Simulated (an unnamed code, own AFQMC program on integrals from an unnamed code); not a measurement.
# CHGe (doublet): quantum Monte Carlo beside coupled cluster at scale of all distances = 2.374, cc-pVDZ, part 2 of 2

unnamed code, Gaussian basis, and an in-house AFQMC program on its integrals; all values are calculated; cc-pVDZ, frozen cores. Earlier steps stand in the parts before.

## 9. CCSDT(Q) on UHF

Contents of in.yaml:

```yaml
crystal:
  periodic: [false, false, false]
  atoms:
    - {symbol: Ge, position_ang: [0.000000, 0.000000, -0.190549]}
    - {symbol: C, position_ang: [0.000000, 0.000000, 4.040171]}
    - {symbol: H, position_ang: [0.000000, 0.000000, -3.849621]}
basis:
  gaussian: {orbitals: cc-pVDZ}
magnetization: {spin_polarized: true, initial_magnetization: 1}
correlation: {method: ccsdt_q, electrons: outside_noble_gas}
```

Run with:

```bash
> dft run in.yaml --threads 1 --pin off --events-out ev --progress --plain --max-ram 1382MiB
```

Output (excerpt; [...] marks lines left out):

```text
Functional definition: HF
  name "HF"
  cite "Fock, Z. Phys. 61, 126 (1930) doi:10.1007/BF01340294"
  parent pbe
[...]
809 factors; integrals over basis functions are off by at most 2.6e-7 eV
[...]
mean field -57510.68266747 eV, -2113.4786058886 hartree, gradient 1.5e-6 eV, S^2 2.744483; 83 other end points of the search recorded, 0 dependent functions left out
determinant -57510.68266747 eV, -2113.4786058886 hartree, with singles and doubles -57514.22311009 eV, -2113.6087147552 hartree
determinant -57510.67705399 eV, -2113.4783995972 hartree, with singles and doubles -57514.20414630 eV, -2113.6080178487 hartree
determinant -57510.66998144 eV, -2113.4781396856 hartree, with singles and doubles -57514.19745730 eV, -2113.6077720325 hartree
determinant -57510.66898725 eV, -2113.4781031500 hartree, with singles and doubles -57514.21446291 eV, -2113.6083969772 hartree
[...]
determinant -57509.97387907 eV, -2113.4525583953 hartree, with singles and doubles -57513.73335180 eV, -2113.5907164700 hartree
determinant -57509.96950857 eV, -2113.4523977825 hartree, with singles and doubles -57513.71079179 eV, -2113.5898874049 hartree
determinant -57507.92595314 eV, -2113.3772985055 hartree, with singles and doubles -57513.44512038 eV, -2113.5801241605 hartree
15 core orbitals not correlated: weight in the atoms' cores, before any rotation towards them, 1.000 or more for the frozen orbitals, at most 0.000 for the correlated occupied ones
reference -57510.68266747 eV, -2113.4786058886 hartree; 5, 4 occupied and 26, 27 virtual orbitals, 809 factors
second order -2.52260387 eV of doubles, -0.00000000 eV of singles
cycle   1  -3.20715516 eV  change   -6.8e-1 eV  update   7.0e-2
[...]
cycle  89  -3.63184896 eV  change   -2.8e-7 eV  update   8.4e-7
perturbative correction -0.00505646 eV, -0.0001858214 hartree
Total energy: -57514.31957289 eV, -2113.6122596976 hartree
```

Wall time 74 s (1 thread of Intel Xeon 6975P-C (Granite Rapids), shared host); peak memory 0.32 GiB.

From the report: ⟨S²⟩ of the determinant 2.744 (pure doublet: 0.75); correlation -3.6369 eV; T1 0.025; largest double amplitude 0.24. The determinant is far from a pure spin state, so its energy mixes those of several spin states (harmless only where they are near-degenerate, as at dissociation).

## 10. Phaseless AFQMC, CISD trial on UHF

It reads the integrals that the CCSD(T) run on this determinant wrote.

Run with:

```bash
> afqmc ham --method phaseless --trial cisd --walkers 60 --populations 1 --least-time 40 --time-step 0.005 --steps-per-block 50 --equilibration-blocks 40 --max-blocks 300 --target-error 0.00072 --factor-cut 1e-05 --start spin_pure --seed 2901 --release-times 0.24,0.51,0.99,1.62,2.4 --release-step 0.03 --release-every 4 --taylor-order 6
```

Output:

```text
orbitals 31  electrons 5 4  factors 173 of 509
reference energy -2113.47860544 Eh
CCSD correlation -0.13020205 Eh in 28 cycles, weight of the determinant in the CISD state 0.9015
energy of the start -2113.600551 Eh
 block  time / (1/Eh)  mean weight  energy / Eh
     1     0.250  1.0002  -2113.602842
     2     0.500  0.9997  -2113.604425
     3     0.750  1.0009  -2113.606307
     4     1.000  1.0004  -2113.608189
     5     1.250  0.9997  -2113.609724
     6     1.500  0.9995  -2113.608312
     7     1.750  0.9977  -2113.610863
     8     2.000  1.0010  -2113.612287
     9     2.250  1.0005  -2113.612216
    10     2.500  0.9993  -2113.612436
    11     2.750  0.9990  -2113.609747
    16     4.000  0.9991  -2113.609421
    21     5.250  1.0005  -2113.612464
    26     6.500  0.9987  -2113.609879
    31     7.750  1.0001  -2113.610592
    36     9.000  0.9999  -2113.615604
    41    10.250  1.0010  -2113.608912
    46    11.500  0.9999  -2113.618582
    51    12.750  0.9991  -2113.613913
    56    14.000  0.9997  -2113.614422
    61    15.250  1.0003  -2113.613003
    66    16.500  1.0008  -2113.610572
    71    17.750  0.9989  -2113.610255
    76    19.000  1.0014  -2113.610603
    81    20.250  0.9992  -2113.616038
    86    21.500  1.0010  -2113.614349
    91    22.750  1.0014  -2113.611665
    96    24.000  1.0001  -2113.610384
   101    25.250  1.0023  -2113.608896
   106    26.500  1.0004  -2113.611897
   111    27.750  1.0013  -2113.611659
   116    29.000  0.9993  -2113.611016
   121    30.250  1.0019  -2113.609903
   126    31.500  0.9971  -2113.612109
   131    32.750  1.0009  -2113.612295
   136    34.000  1.0011  -2113.613316
   141    35.250  1.0041  -2113.611527
   146    36.500  0.9981  -2113.610772
   151    37.750  1.0006  -2113.608289
   156    39.000  0.9995  -2113.612357
   161    40.250  1.0019  -2113.613721
   166    41.500  1.0012  -2113.611775
   171    42.750  0.9984  -2113.608098
   176    44.000  1.0019  -2113.610567
   181    45.250  0.9970  -2113.613905
   186    46.500  1.0010  -2113.609928
   191    47.750  0.9985  -2113.613271
   196    49.000  1.0005  -2113.614504
blocks merged  error / Eh  count
     1  0.000166  160
     2  0.000206  80
     4  0.000252  40
     8  0.000290  20
    16  0.000336  10
released: time / (1/Eh)  energy / Eh  error  mean overlap
  0.24  -2113.612564  0.000360  1.0012
  0.51  -2113.612650  0.000284  0.9832
  0.99  -2113.613099  0.000461  1.0043
  1.62  -2113.612586  0.001000  1.0287
  2.40  -2113.613676  0.001062  0.9751
energy -2113.612101 +/- 0.000290 Eh
```

Energy -57514.3153 ± 0.0079 eV. Caveats: constraint bias not in the error; other amplitudes.

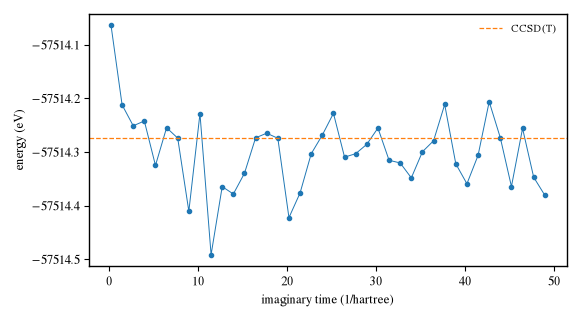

Block energies along the walk.

## 11. Phaseless AFQMC, single-determinant trial on UHF

It reads the integrals that the CCSD(T) run on this determinant wrote.

Run with:

```bash
> afqmc ham --method phaseless --trial hf --walkers 120 --populations 1 --least-time 40 --time-step 0.005 --steps-per-block 20 --equilibration-blocks 160 --max-blocks 600 --target-error 0.00216 --factor-cut 1e-05 --start spin_pure --seed 9955 --taylor-order 6
```

Output:

```text
orbitals 31  electrons 5 4  factors 173 of 509
reference energy -2113.47860544 Eh
CCSD correlation -0.13020205 Eh in 28 cycles, weight of the determinant in the CISD state 0.9015
energy of the start -2113.480939 Eh
 block  time / (1/Eh)  mean weight  energy / Eh
     1     0.100  0.9998  -2113.499601
     2     0.200  0.9999  -2113.517061
     3     0.300  1.0005  -2113.531270
     4     0.400  1.0005  -2113.541991
     5     0.500  1.0000  -2113.552112
     6     0.600  1.0000  -2113.555491
     7     0.700  1.0010  -2113.563927
     8     0.800  0.9991  -2113.566871
     9     0.900  1.0010  -2113.573208
    10     1.000  0.9997  -2113.579728
    15     1.500  0.9994  -2113.609373
    29     2.900  1.0018  -2113.618036
    43     4.300  1.0015  -2113.621597
    57     5.700  1.0008  -2113.621853
    71     7.100  1.0006  -2113.613369
    85     8.500  1.0002  -2113.606827
    99     9.900  1.0007  -2113.610884
   113    11.300  0.9998  -2113.596865
   127    12.700  1.0007  -2113.607097
   141    14.100  1.0011  -2113.605764
   155    15.500  1.0019  -2113.622378
   169    16.900  1.0003  -2113.611413
   183    18.300  1.0008  -2113.611836
   197    19.700  0.9991  -2113.598611
   211    21.100  0.9991  -2113.622677
   225    22.500  0.9976  -2113.620983
   239    23.900  0.9948  -2113.607453
   253    25.300  1.0002  -2113.605608
   267    26.700  0.9999  -2113.605622
   281    28.100  1.0005  -2113.620044
   295    29.500  1.0009  -2113.591757
   309    30.900  1.0001  -2113.609189
   323    32.300  1.0004  -2113.614297
   337    33.700  1.0002  -2113.605894
   351    35.100  1.0017  -2113.602975
   365    36.500  1.0005  -2113.618079
   379    37.900  0.9999  -2113.596016
   393    39.300  0.9987  -2113.605924
   407    40.700  0.9996  -2113.604691
   421    42.100  0.9999  -2113.591315
   435    43.500  1.0005  -2113.615767
   449    44.900  1.0020  -2113.609935
   463    46.300  0.9991  -2113.615653
   477    47.700  1.0008  -2113.605835
   491    49.100  0.9994  -2113.599614
   505    50.500  1.0000  -2113.588285
   519    51.900  0.9999  -2113.606730
   533    53.300  1.0011  -2113.616268
   547    54.700  0.9998  -2113.603639
blocks merged  error / Eh  count
     1  0.000525  400
     2  0.000696  200
     4  0.000919  100
     8  0.001185  50
    16  0.001477  25
    32  0.001167  12
energy -2113.608187 +/- 0.001477 Eh
```

Energy -57514.2087 ± 0.0402 eV. Caveats: constraint bias not in the error; other amplitudes.

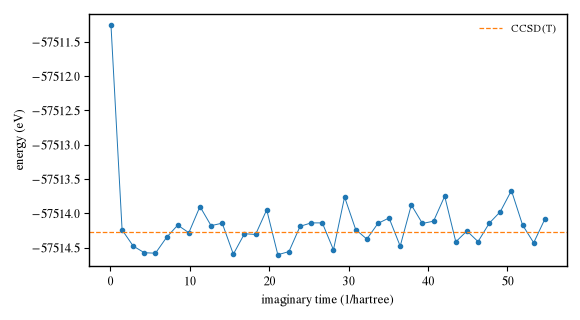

Block energies along the walk.

## 12. AFQMC on the ladder

On the UHF determinant, counted from CCSDT(Q) (a yardstick, not exact):

```
                                                             level  energy (eV)  from CCSDT(Q) (meV)  statistical error (meV)
                                                                HF  -57510.6827              +3636.9                                  
                                                               MP2  -57513.2053              +1114.3                                  
                                                              CCSD  -57514.2256                +93.9                                  
                                                           CCSD(T)  -57514.2742                +45.4                                  
                                                          CCSDT(Q)  -57514.3196                  0.0                                  
               Phaseless AFQMC, CISD trial, step 0.005, 60 walkers  -57514.3153                 +4.3                      7.9
Phaseless AFQMC, single-determinant trial, step 0.005, 120 walkers  -57514.2087               +110.8                     40.2
```

The functionals' totals stand on their own zeros and serve differences with other points: PBE -57548.494 eV; r2SCAN -57557.715 eV; PBE0 -57550.213 eV; B3LYP -57560.168 eV; wB97M-V -57555.169 eV; B2PLYP -57546.500 eV.

## 13. Outcome

What follows sums up all 2 parts.

| quantity | value |
| --- | --- |
| CCSD(T) on UHF from CCSDT(Q) | +45.4 meV |
| Phaseless AFQMC, CISD trial on UHF from CCSDT(Q) | +4.3 ± 7.9 meV |
| Phaseless AFQMC, single-determinant trial on UHF from CCSDT(Q) | +110.8 ± 40.2 meV |

In words: On UHF the phaseless walk with the CISD trial lies +4.3 meV from CCSDT(Q), within three error bars. Error bars are statistical and leave out the constraint, the time step and what remains of the start.
